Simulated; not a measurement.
# P6Pb: one candidate of a structure search, part 2 of 3

Where does this trial cell of P6Pb go when cell and atoms are let free?

DFT PBE, scalar-relativistic, plane waves, PAW. Earlier steps stand in the parts before.

**4. Full relaxation**

The end of the coarse run is made exact in the group found at a tolerance of 0.06 Å and reduced to its primitive cell.

The input, input.yaml:

```yaml
crystal:
  lattice:
    - [5.6879511267, 0.0, 0.0]
    - [0.0, 5.6879511267, 0.0]
    - [0.0, 0.0, 5.6879511267]
  atoms:
    - { symbol: P, position: [0.8159475027, 0.5, 0.5] }
    - { symbol: P, position: [0.1840524973, 0.5, 0.5] }
    - { symbol: P, position: [0.5, 0.5, 0.8159475027] }
    - { symbol: P, position: [0.5, 0.5, 0.1840524973] }
    - { symbol: P, position: [0.5, 0.1840524973, 0.5] }
    - { symbol: P, position: [0.5, 0.8159475027, 0.5] }
    - { symbol: Pb, position: [0.0, 0.0, 0.0] }
basis:
  ecutwfc: 420
kpoints:
  mp_grid: { grid: [8, 8, 8] }
hamiltonian:
  xc: pbe
scf:
  occupations: { method: gaussian, width: 0.1 }
output:
  forces: true
  stress: true
  eigenvalues: true
relax:
  adjacent_minimum: "off"
  f_tol: 0.01
  max_steps: 80
  cell: { stress_tol: 0.05 }
```

Command:

```
$ dft run input.yaml --threads 1 --pin off --max-ram 2048MiB --backend cpu --events-out ev --progress --plain --runs-dir out
```

The log of the run:

```text
Warning: RAYON_NUM_THREADS=1 ignored (pool sized by the plan → 1); use --threads N
Engine: dft, aarch64-unknown-linux-gnu
Pseudopotentials: kind: paw
Pseudopotential: P, paw, valence charge 5, recommended cutoff 420 eV (normal), P.paw
Pseudopotential: Pb, paw, valence charge 14, recommended cutoff 420 eV (normal), Pb.paw
Functional definition: PBE
  parameter kappa = 0.804
  parameter beta = 0.06672455060314922
  exchange = pbe_x(kappa = kappa, mu = beta*pi^2/3)
  correlation = pbe_c(beta = beta)
Crystal: 7 atoms, lattice volume = 184.021 Å³
Basis set: ecut = 420 eV, 3695 PW (Γ), exchange–correlation on 80×80×80 points (8 copies of the dense FFT grid, shifted against one another)
Bands: 29, of which v1, the nominal top of the filled ones, is band 22 counted from 1 (21 counted from 0)
Symmetry: 48 space group operations
Space group: Pm-3m (ITA 221), of the structure as read, at distance tolerance 5.7e-5 Å
k-points: 35 of 512
Non-local potential: P, projectors of the file, l = 0: 2, l = 1: 2, l = 2: 2
Non-local potential: Pb, projectors of the file, l = 0: 2, l = 1: 2, l = 2: 2, l = 3: 2
PAW form: soft (Blöchl's): semilocal exchange-correlation on the pseudo side does not see the compensation charge
PAW one-centre angular grid: P, 110 points (default); XC on 64 Gauss nodes
PAW one-centre angular grid: Pb, 590 points (default); XC on 64 Gauss nodes
Initial density: superposition of atomic densities (neutral atoms: chi_scale 0, normalization atom), corrected by the library's trained network
Initial wavefunctions: pseudopotential atomic-orbital guess
Functional: x = pbe(κ = 0.804, μ = 0.2195149727645171), c = pbe(β = 0.06672455060314922)
SCF iter   1: F=—  HF=-16434.679337 eV  |F-HF|=—  |Δ(HF+E_count)|=         —  Δρ=1.07e-2  dr2=1.23e0  ethr=1.77e-3  ⟨swp⟩=8.7  Hψ=5942  notcnv=0
preconditioner: auto → LDOS  [metal: Δε(μ)=0.004 eV  Ē_g=10.156 eV  σ=0.100 eV  W_gap=0.02  n_scr=26 (ndim 8)  ℏωp=18.2 eV  f_vac=0.013  D(μ)=2.26/eV (n_scr^D=6)  β→1.0]
SCF iter   2: F=—  HF=-16434.967760 eV  |F-HF|=—  |Δ(HF+E_count)|=   2.88e-1  Δρ=2.08e-2  dr2=4.90e0  ethr=1.77e-3  ⟨swp⟩=4.0  Hψ=2372  notcnv=0  defer=64  recentre
SCF iter   3: F=—  HF=-16434.467524 eV  |F-HF|=—  |Δ(HF+E_count)|=   5.00e-1  Δρ=3.97e-3  dr2=1.62e-1  ethr=1.77e-3  ⟨swp⟩=3.4  Hψ=1963  notcnv=0  defer=21
SCF iter   4: F=—  HF=-16434.445888 eV  |F-HF|=—  |Δ(HF+E_count)|=   2.16e-2  Δρ=7.41e-4  dr2=4.28e-3  ethr=3.67e-4  ⟨swp⟩=2.0  Hψ=1250  notcnv=0  defer=32
SCF iter   5: F=—  HF=-16434.445030 eV  |F-HF|=—  |Δ(HF+E_count)|=   8.58e-4  Δρ=2.17e-4  dr2=2.08e-4  ethr=9.73e-6  ⟨swp⟩=2.1  Hψ=1484  notcnv=0  defer=36
SCF iter   6: F=—  HF=-16434.445111 eV  |F-HF|=—  |Δ(HF+E_count)|=   8.15e-5  Δρ=1.06e-4  dr2=2.52e-5  ethr=4.73e-7  ⟨swp⟩=2.2  Hψ=1776  notcnv=0  defer=36
SCF iter   7: F=—  HF=-16434.445117 eV  |F-HF|=—  |Δ(HF+E_count)|=   5.81e-6  Δρ=5.29e-5  dr2=2.99e-5  ethr=5.72e-8  ⟨swp⟩=2.1  Hψ=1815  notcnv=0  defer=40
SCF iter   8: F=—  HF=-16434.445113 eV  |F-HF|=—  |Δ(HF+E_count)|=   3.94e-6  Δρ=1.30e-5  dr2=1.52e-6  ethr=5.72e-8  ⟨swp⟩=1.2  Hψ=978  notcnv=0  defer=40
SCF iter   9: F=-16434.445113 eV  HF=-16434.445113 eV  |F-HF|=1.34e-8  |Δ(HF+E_count)|=   1.55e-7  Δρ=1.70e-6  dr2=2.06e-8  ethr=2.27e-10  ⟨swp⟩=11.4  Hψ=5857  notcnv=0
SCF 1 converged in 9 iterations: F = -16434.445113 eV  dr2 = 2.06e-8
relax step   1: F+E_penalty+E_count = -16434.44511276 eV  Δ(F+E_penalty+E_count) = +0.000e0 eV  max|allowed force component| = 3.291e-1 eV/Å  Δτ_max = 0.0000 Å  P = +0.018 GPa  Ω = 184.021 Å³  (9 SCF iters, dr2 threshold 1.00e-7 eV, accepted)
Crystal: 7 atoms, lattice volume = 184.221 Å³
Initial density: handed on by an earlier stage of this run
Initial wavefunctions: those handed on with the density
iter 1 solved again at ethr=6.16e-6 eV; its pass at ethr=3.10e-3 eV (dr2=2.71e-3 eV) is discarded
SCF iter   1: F=—  HF=-16434.455774 eV  |F-HF|=—  |Δ(HF+E_count)|=         —  Δρ=8.13e-4  dr2=3.18e-3  ethr=6.16e-6  ⟨swp⟩=3.1  Hψ=5708  notcnv=0
preconditioner: auto → Kerker (q_TF=auto, 2.149 Å⁻¹)  [metal: Δε(μ)=0.095 eV  Ē_g=10.229 eV  σ=0.100 eV  W_gap=0.44  n_scr=26 (ndim 8)  ℏωp=18.1 eV  f_vac=0.004  D(μ)=3.58/eV (n_scr^D=18)]
SCF iter   2: F=—  HF=-16434.455121 eV  |F-HF|=—  |Δ(HF+E_count)|=   6.53e-4  Δρ=3.84e-4  dr2=5.29e-4  ethr=6.16e-6  ⟨swp⟩=1.5  Hψ=1149  notcnv=0
SCF iter   3: F=—  HF=-16434.455013 eV  |F-HF|=—  |Δ(HF+E_count)|=   1.08e-4  Δρ=8.33e-5  dr2=8.20e-6  ethr=1.20e-6  ⟨swp⟩=2.2  Hψ=1468  notcnv=0
SCF iter   4: F=—  HF=-16434.455014 eV  |F-HF|=—  |Δ(HF+E_count)|=   1.09e-6  Δρ=2.69e-5  dr2=1.64e-6  ethr=1.59e-9  ⟨swp⟩=10.4  Hψ=5757  notcnv=0
SCF iter   5: F=-16434.455014 eV  HF=-16434.455014 eV  |F-HF|=5.91e-8  |Δ(HF+E_count)|=   3.22e-7  Δρ=4.93e-6  dr2=6.34e-8  ethr=1.59e-9  ⟨swp⟩=5.5  Hψ=3948  notcnv=0
SCF 2 converged in 5 iterations: F = -16434.455014 eV  dr2 = 6.34e-8
relax step   2: F+E_penalty+E_count = -16434.45501400 eV  Δ(F+E_penalty+E_count) = -9.901e-3 eV  max|allowed force component| = 2.539e-1 eV/Å  Δτ_max = 0.0056 Å  P = +0.094 GPa  Ω = 184.221 Å³  energy of the carried Pulay correction = -2.282e-5 eV  (5 SCF iters, dr2 threshold 7.00e-7 eV, accepted)
Crystal: 7 atoms, lattice volume = 186.935 Å³
Basis set: ecut = 420 eV, 3743 PW (Γ), exchange–correlation on 80×80×80 points (8 copies of the dense FFT grid, shifted against one another)
iter 1 solved again at ethr=7.75e-5 eV; its pass at ethr=3.10e-3 eV (dr2=3.41e-2 eV) is discarded
SCF iter   1: F=—  HF=-16434.488869 eV  |F-HF|=—  |Δ(HF+E_count)|=         —  Δρ=2.92e-3  dr2=3.37e-2  ethr=7.75e-5  ⟨swp⟩=2.0  Hψ=6538  notcnv=0
preconditioner: auto → Kerker (q_TF=auto, 2.144 Å⁻¹)  [metal: Δε(μ)=0.033 eV  Ē_g=7.403 eV  σ=0.100 eV  W_gap=0.18  n_scr=26 (ndim 8)  ℏωp=15.8 eV  f_vac=0.005  D(μ)=3.99/eV (n_scr^D=26)]
SCF iter   2: F=—  HF=-16434.481146 eV  |F-HF|=—  |Δ(HF+E_count)|=   7.72e-3  Δρ=1.50e-3  dr2=7.77e-3  ethr=7.66e-5  ⟨swp⟩=1.9  Hψ=1342  notcnv=0
SCF iter   3: F=—  HF=-16434.479169 eV  |F-HF|=—  |Δ(HF+E_count)|=   1.98e-3  Δρ=2.94e-4  dr2=1.02e-4  ethr=1.77e-5  ⟨swp⟩=2.1  Hψ=1529  notcnv=0
SCF iter   4: F=—  HF=-16434.479175 eV  |F-HF|=—  |Δ(HF+E_count)|=   6.13e-6  Δρ=8.33e-5  dr2=1.52e-5  ethr=2.32e-7  ⟨swp⟩=2.3  Hψ=1626  notcnv=0
SCF iter   5: F=-16434.479178 eV  HF=-16434.479177 eV  |F-HF|=3.07e-7  |Δ(HF+E_count)|=   2.66e-6  Δρ=1.25e-5  dr2=4.04e-7  ethr=1.59e-9  ⟨swp⟩=7.6  Hψ=5874  notcnv=0
SCF 3 converged in 5 iterations: F = -16434.479178 eV  dr2 = 4.04e-7
relax step   3: F+E_penalty+E_count = -16434.47917776 eV  Δ(F+E_penalty+E_count) = -2.416e-2 eV  max|allowed force component| = 7.292e-2 eV/Å  Δτ_max = 0.0221 Å  P = +0.191 GPa  Ω = 186.935 Å³  energy of the carried Pulay correction = -3.306e-4 eV  (5 SCF iters, dr2 threshold 7.00e-7 eV, accepted)
Crystal: 7 atoms, lattice volume = 190.035 Å³
iter 1 solved again at ethr=1.57e-5 eV; its pass at ethr=3.10e-3 eV (dr2=6.92e-3 eV) is discarded
SCF iter   1: F=—  HF=-16434.479850 eV  |F-HF|=—  |Δ(HF+E_count)|=         —  Δρ=1.49e-3  dr2=6.76e-3  ethr=1.57e-5  ⟨swp⟩=2.2  Hψ=6621  notcnv=0
preconditioner: auto → Kerker (q_TF=auto, 2.138 Å⁻¹)  [metal: Δε(μ)=0.031 eV  Ē_g=7.329 eV  σ=0.100 eV  W_gap=0.17  n_scr=26 (ndim 8)  ℏωp=15.7 eV  f_vac=0.007  D(μ)=4.26/eV (n_scr^D=26)]
SCF iter   2: F=—  HF=-16434.478391 eV  |F-HF|=—  |Δ(HF+E_count)|=   1.46e-3  Δρ=7.61e-4  dr2=1.46e-3  ethr=1.54e-5  ⟨swp⟩=1.7  Hψ=1298  notcnv=0
SCF iter   3: F=—  HF=-16434.478032 eV  |F-HF|=—  |Δ(HF+E_count)|=   3.60e-4  Δρ=1.40e-4  dr2=2.08e-5  ethr=3.31e-6  ⟨swp⟩=2.0  Hψ=1512  notcnv=0
SCF iter   4: F=—  HF=-16434.478017 eV  |F-HF|=—  |Δ(HF+E_count)|=   1.50e-5  Δρ=3.92e-5  dr2=2.76e-6  ethr=4.72e-8  ⟨swp⟩=2.2  Hψ=1587  notcnv=0
SCF iter   5: F=-16434.478018 eV  HF=-16434.478018 eV  |F-HF|=1.48e-7  |Δ(HF+E_count)|=   7.48e-7  Δρ=6.76e-6  dr2=1.12e-7  ethr=7.55e-10  ⟨swp⟩=6.7  Hψ=5492  notcnv=0
SCF 4 converged in 5 iterations: F = -16434.478018 eV  dr2 = 1.12e-7
relax step   4: F+E_penalty+E_count = -16434.47801765 eV  Δ(F+E_penalty+E_count) = +1.160e-3 eV  max|allowed force component| = 1.599e-1 eV/Å  Δτ_max = 0.0137 Å  P = +0.055 GPa  Ω = 190.035 Å³  energy of the carried Pulay correction = -6.768e-4 eV  (5 SCF iters, dr2 threshold 3.32e-7 eV, rejected (line search))
Crystal: 7 atoms, lattice volume = 188.425 Å³
iter 1 solved again at ethr=7.25e-6 eV; its pass at ethr=3.10e-3 eV (dr2=3.19e-3 eV) is discarded
SCF iter   1: F=—  HF=-16434.482442 eV  |F-HF|=—  |Δ(HF+E_count)|=         —  Δρ=1.08e-3  dr2=3.82e-3  ethr=7.25e-6  ⟨swp⟩=3.0  Hψ=6358  notcnv=0
preconditioner: auto → Kerker (q_TF=auto, 2.141 Å⁻¹)  [metal: Δε(μ)=0.040 eV  Ē_g=7.355 eV  σ=0.100 eV  W_gap=0.22  n_scr=26 (ndim 8)  ℏωp=15.8 eV  f_vac=0.007  D(μ)=4.22/eV (n_scr^D=26)]
SCF iter   2: F=—  HF=-16434.481617 eV  |F-HF|=—  |Δ(HF+E_count)|=   8.25e-4  Δρ=5.24e-4  dr2=6.58e-4  ethr=7.25e-6  ⟨swp⟩=2.2  Hψ=1485  notcnv=0
SCF iter   3: F=—  HF=-16434.481427 eV  |F-HF|=—  |Δ(HF+E_count)|=   1.89e-4  Δρ=1.03e-4  dr2=1.53e-5  ethr=1.50e-6  ⟨swp⟩=2.1  Hψ=1527  notcnv=0
SCF iter   4: F=—  HF=-16434.481410 eV  |F-HF|=—  |Δ(HF+E_count)|=   1.74e-5  Δρ=1.97e-5  dr2=7.32e-7  ethr=3.47e-8  ⟨swp⟩=2.2  Hψ=1631  notcnv=0
SCF iter   5: F=—  HF=-16434.481412 eV  |F-HF|=—  |Δ(HF+E_count)|=   2.73e-6  Δρ=4.90e-6  dr2=7.13e-8  ethr=1.66e-9  ⟨swp⟩=2.2  Hψ=1526  notcnv=0
SCF iter   6: F=—  HF=-16434.481413 eV  |F-HF|=—  |Δ(HF+E_count)|=   6.95e-8  Δρ=1.55e-6  dr2=1.09e-8  ethr=1.62e-10  ⟨swp⟩=2.3  Hψ=1484  notcnv=0
SCF iter   7: F=—  HF=-16434.481413 eV  |F-HF|=—  |Δ(HF+E_count)|=   1.88e-8  Δρ=4.27e-7  dr2=7.69e-10  ethr=2.48e-11  ⟨swp⟩=2.4  Hψ=1559  notcnv=0
SCF iter   8: F=-16434.481413 eV  HF=-16434.481413 eV  |F-HF|=7.28e-12  |Δ(HF+E_count)|=   1.04e-9  Δρ=1.39e-7  dr2=6.57e-11  ethr=1.00e-12  ⟨swp⟩=8.2  Hψ=5098  notcnv=0
SCF 5 converged in 8 iterations: F = -16434.481413 eV  dr2 = 6.57e-11
relax step   5: F+E_penalty+E_count = -16434.48141255 eV  Δ(F+E_penalty+E_count) = -2.235e-3 eV  max|allowed force component| = 2.543e-2 eV/Å  Δτ_max = 0.0046 Å  P = +0.028 GPa  Ω = 188.425 Å³  energy of the carried Pulay correction = -4.977e-4 eV  (8 SCF iters, accepted)
Crystal: 7 atoms, lattice volume = 188.832 Å³
iter 1 solved again at ethr=2.47e-7 eV; its pass at ethr=3.10e-3 eV (dr2=1.09e-4 eV) is discarded
SCF iter   1: F=—  HF=-16434.481577 eV  |F-HF|=—  |Δ(HF+E_count)|=         —  Δρ=2.12e-4  dr2=1.37e-4  ethr=2.47e-7  ⟨swp⟩=3.1  Hψ=6233  notcnv=0
preconditioner: auto → Kerker (q_TF=auto, 2.140 Å⁻¹)  [metal: Δε(μ)=0.035 eV  Ē_g=7.352 eV  σ=0.100 eV  W_gap=0.19  n_scr=26 (ndim 8)  ℏωp=15.8 eV  f_vac=0.007  D(μ)=4.17/eV (n_scr^D=26)]
SCF iter   2: F=—  HF=-16434.481548 eV  |F-HF|=—  |Δ(HF+E_count)|=   2.89e-5  Δρ=1.06e-4  dr2=2.72e-5  ethr=2.47e-7  ⟨swp⟩=2.1  Hψ=1520  notcnv=0
SCF iter   3: F=—  HF=-16434.481524 eV  |F-HF|=—  |Δ(HF+E_count)|=   2.42e-5  Δρ=2.02e-5  dr2=5.71e-7  ethr=6.18e-8  ⟨swp⟩=2.0  Hψ=1430  notcnv=0
SCF iter   4: F=-16434.481524 eV  HF=-16434.481524 eV  |F-HF|=2.33e-9  |Δ(HF+E_count)|=   2.03e-8  Δρ=4.25e-6  dr2=3.62e-8  ethr=9.19e-11  ⟨swp⟩=9.3  Hψ=5321  notcnv=0
SCF 6 converged in 4 iterations: F = -16434.481524 eV  dr2 = 3.62e-8
relax step   6: F+E_penalty+E_count = -16434.48152411 eV  Δ(F+E_penalty+E_count) = -1.116e-4 eV  max|allowed force component| = 7.841e-3 eV/Å  Δτ_max = 0.0019 Å  P = +0.014 GPa  Ω = 188.832 Å³  energy of the carried Pulay correction = -5.432e-4 eV  (4 SCF iters, dr2 threshold 4.04e-8 eV, accepted)
Initial wavefunctions: pseudopotential atomic-orbital guess (no wavefunctions were taken with the density)
iter 1 solved again at ethr=3.36e-7 eV; its pass at ethr=3.10e-3 eV (dr2=1.48e-4 eV) is discarded
SCF iter   1: F=—  HF=-16434.482180 eV  |F-HF|=—  |Δ(HF+E_count)|=         —  Δρ=2.53e-5  dr2=1.99e-7  ethr=3.36e-7  ⟨swp⟩=4.7  Hψ=9300  notcnv=0
preconditioner: auto → Kerker (q_TF=auto, 2.140 Å⁻¹)  [metal: Δε(μ)=0.035 eV  Ē_g=7.351 eV  σ=0.100 eV  W_gap=0.19  n_scr=26 (ndim 8)  ℏωp=15.8 eV  f_vac=0.007  D(μ)=4.18/eV (n_scr^D=26)]
SCF iter   2: F=—  HF=-16434.482170 eV  |F-HF|=—  |Δ(HF+E_count)|=   9.43e-6  Δρ=1.29e-5  dr2=4.96e-8  ethr=4.52e-10  ⟨swp⟩=3.0  Hψ=2026  notcnv=0
SCF iter   3: F=—  HF=-16434.482172 eV  |F-HF|=—  |Δ(HF+E_count)|=   1.67e-6  Δρ=1.95e-6  dr2=2.81e-9  ethr=1.13e-10  ⟨swp⟩=2.1  Hψ=1816  notcnv=0
SCF iter   4: F=—  HF=-16434.482172 eV  |F-HF|=—  |Δ(HF+E_count)|=   1.99e-8  Δρ=3.46e-7  dr2=3.35e-10  ethr=6.38e-12  ⟨swp⟩=2.4  Hψ=1776  notcnv=0
SCF iter   5: F=-16434.482172 eV  HF=-16434.482172 eV  |F-HF|=9.82e-11  |Δ(HF+E_count)|=  8.69e-10  Δρ=1.29e-7  dr2=5.22e-11  ethr=1.00e-12  ⟨swp⟩=8.5  Hψ=4804  notcnv=0
SCF 7 converged in 5 iterations: F = -16434.482172 eV  dr2 = 5.22e-11
relax step   7: F+E_penalty+E_count = -16434.48217217 eV  Δ(F+E_penalty+E_count) = -6.481e-4 eV  max|allowed force component| = 7.810e-3 eV/Å  Δτ_max = 0.0000 Å  P = +0.021 GPa  Ω = 188.832 Å³  stress off target by 2.11e-2 GPa  SCF on the basis re-selected at this cell (its energy is not comparable with the rows above)  (5 SCF iters)
basis re-selected at this cell: Δ(F+E_penalty+E_count) = -6.481e-4 eV, ΔP = +0.007 GPa vs the last step (what re-selecting the basis moved, of the pressure what is left beyond the Pulay correction that the steps carried, after the strain that the cell walked since its last selection, with what the two solves' SCF thresholds leave and, on support functions, any second-order correction that the steps lacked; it is no measure of the basis error at this ecutwfc). This SCF's stress stands 2.11e-2 GPa from its target on what of the cell is left free (relax.cell.stress_tol is 5.00e-2 GPa) and its largest allowed force component is 7.81e-3 eV/Å (relax.f_tol is 1.00e-2 eV/Å): within both
SCF converged after 5 iterations
Free energy (F): -16434.482172 eV
Harris-Foulkes:  -16434.482172 eV  (|F-HF|=9.82e-11)
Internal energy: -16434.461270 eV  (E = F + TS)
E sigma→0 (E₀):  -16434.471721 eV
Entropy (-TS):   -0.020902 eV (-2.986 meV/atom)
Fermi energy:    5.309637 eV
--- Per-component energies (eV) ---
  E_band       = -149.986496
  E_kinetic    = 699.576210
  E_local      = -1945.225923  (includes V_loc(G=0)·N_el)
  E_nonlocal   = 553.417458
  E_hartree    = 703.296515
  E_xc         = -583.021976
  E_vxc        = -487.999683  (∫ρ·V_xc dr)
  E_paw        = -13819.417750  (= ΣΔE_a)
  E_vpaw       = -376.347585  (= ΣTr[D̂ρ^β])
  E_aug_tail   = 0.000069  (compensation charges beyond the density's cutoff)
  E_ewald      = -2043.085874
  E_smearing   = -0.020902  (= −TS)
  E_closure    = -0.000000  (closes the sum)
  Σ components = -16434.482172   (vs F -16434.482172, Δ=0.00e0)
--- Forces (eV/Å), atoms counted from 1 ---
  atom   1  P     -0.00781029    -0.00000000    -0.00000000
  atom   2  P      0.00781029     0.00000000     0.00000000
  atom   3  P     -0.00000000     0.00000000    -0.00781029
  atom   4  P      0.00000000    -0.00000000     0.00781029
  atom   5  P      0.00000000     0.00781029    -0.00000000
  atom   6  P     -0.00000000    -0.00781029     0.00000000
  atom   7  Pb     0.00000000    -0.00000000    -0.00000000
  max |Σ_I F_I| component: 2.40e-17 eV/Å
--- Stress (GPa, compression-positive) ---
        0.021061      -0.000000      -0.000000
       -0.000000       0.021061       0.000000
       -0.000000       0.000000       0.021061
  P = ⅓ Tr σ = 0.0211 GPa (0.211 kbar)
--- Band table (eV; the first three rows and the last of 35) ---
  k-point 0: bands = ["-12.9460", "-12.9460", "-12.9441", "-12.9441", "-12.9441", "-9.2064", "-6.2412", "-6.2412", "-3.8696", "-3.8696", "-3.8696", "-3.5280", "-2.2855", "2.6520", "2.6520", "2.6520", "3.3131", "3.3131", "3.3131", "3.3640", "3.3640", "3.3640", "5.9531", "5.9531", "6.4969", "6.4969", "6.4969", "8.3075", "9.5256"]
  k-point 1: bands = ["-12.9460", "-12.9458", "-12.9442", "-12.9442", "-12.9441", "-9.1669", "-6.3961", "-6.2402", "-3.9478", "-3.8589", "-3.8589", "-3.3971", "-2.0794", "2.1901", "2.1901", "2.6562", "3.2759", "3.3377", "3.3594", "3.3594", "3.9483", "3.9483", "5.4706", "5.9706", "6.2802", "6.4347", "6.4347", "8.6676", "9.4911"]
  k-point 2: bands = ["-12.9459", "-12.9455", "-12.9443", "-12.9443", "-12.9441", "-9.0599", "-6.7438", "-6.2380", "-3.9680", "-3.8325", "-3.8325", "-3.3434", "-1.4498", "1.6643", "1.6643", "2.6665", "3.0940", "3.1907", "3.4181", "3.4181", "4.7421", "4.9033", "4.9033", "5.8175", "6.0086", "6.2932", "6.2932", "9.1725", "9.1725"]
  k-point 34: bands = ["-12.9449", "-12.9449", "-12.9449", "-12.9445", "-12.9445", "-7.6171", "-7.1618", "-7.1618", "-7.1618", "-3.4494", "0.1654", "0.1654", "0.2900", "0.2900", "0.2900", "0.3351", "0.3351", "0.3351", "5.1175", "5.1175", "5.1175", "5.5290", "6.0118", "6.0118", "6.0118", "6.8359", "6.8359", "6.8359", "8.2901"]
--- Relaxed structure (6 steps of the walk, 5 accepted, 1 SCFs on fresh bases) ---
  F+E_penalty+E_count = -16434.48217217 eV   max|allowed force component| = 7.810e-3 eV/Å   (the final SCF, on the basis selected at the relaxed cell)
  cell:  # Å, volume = 188.8322 Å³
    - [5.737094607465873, 1.444447458290427e-33, -1.9259299443872356e-34]
    - [1.5407439555097885e-33, 5.737094607465873, 0.0]
    - [-5.7777898331617076e-34, 0.0, 5.737094607465873]
  atoms:
    - { symbol: P, position: [0.8219678522997088, 0.5, 0.5] }
    - { symbol: P, position: [0.17803214770029122, 0.5, 0.5] }
    - { symbol: P, position: [0.5, 0.5, 0.8219678522997088] }
    - { symbol: P, position: [0.5, 0.5, 0.17803214770029122] }
    - { symbol: P, position: [0.5, 0.17803214770029122, 0.5] }
    - { symbol: P, position: [0.5, 0.8219678522997088, 0.5] }
    - { symbol: Pb, position: [2.8864380593664967e-19, 1.9061383410910738e-19, 2.614132582067758e-19] }
```

Wall time 3 min (1 thread of Arm Neoverse N1, shared host); peak memory 0.47 GiB.

Relaxation path:

| step | E - E(step 1) (eV/cell) | largest force component (eV/Å) | pressure (GPa) | volume (Å³) |
| --- | --- | --- | --- | --- |
| 1 | 0.0000 | 0.3291 | 0.02 | 184.02 |
| 2 | -0.0099 | 0.2539 | 0.09 | 184.22 |
| 3 | -0.0341 | 0.0729 | 0.19 | 186.93 |
| 4 | -0.0329 | 0.1599 | 0.06 | 190.03 |
| 5 | -0.0363 | 0.0254 | 0.03 | 188.42 |
| 6 | -0.0364 | 0.0078 | 0.01 | 188.83 |
| 7 | -0.0371 | 0.0078 | 0.02 | 188.83 |

Step 1 is the start. Step 7 repeats the geometry before it on a plane-wave basis chosen anew for that cell, so its energy need not be comparable with the rows above. Step 4 was tried and not accepted.

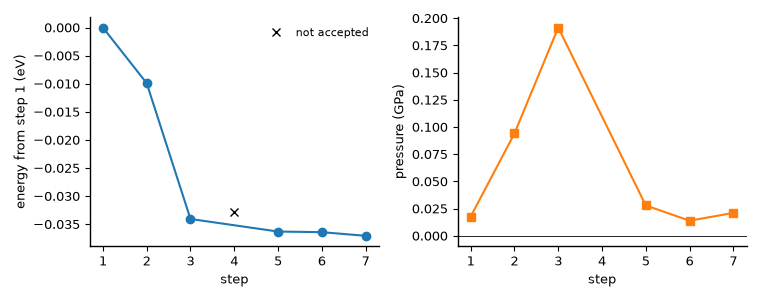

Energy and pressure along the relaxation.

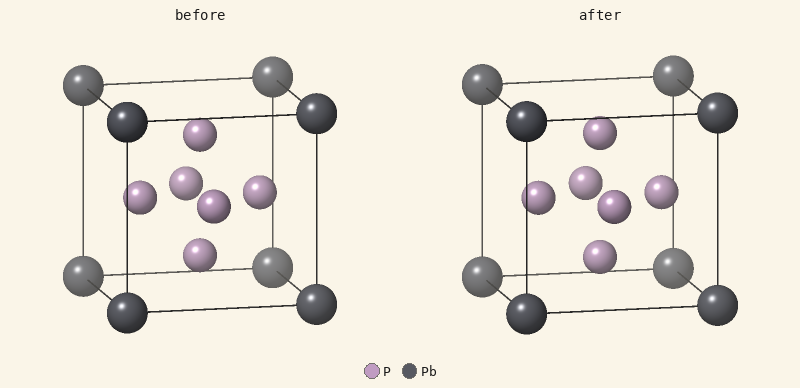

The structure before (left) and after (right) the relaxation, drawn at the same scale. The change is too small to see at this scale.

|  | before | after | change |
| --- | --- | --- | --- |
| a (Å) | 5.688 | 5.737 | +0.9 % |
| b (Å) | 5.688 | 5.737 | +0.9 % |
| c (Å) | 5.688 | 5.737 | +0.9 % |
| volume (Å³/atom) | 26.29 | 26.98 | +2.6 % |
| shortest distance (Å) | 2.094 | 2.043 | -2.4 % |
| space group (0.01 Å) | Pm-3m | Pm-3m | same |

The run keeps the 48 symmetry operations of the start, so it could not have lowered the symmetry.

(Continued in part 3 of 3.)
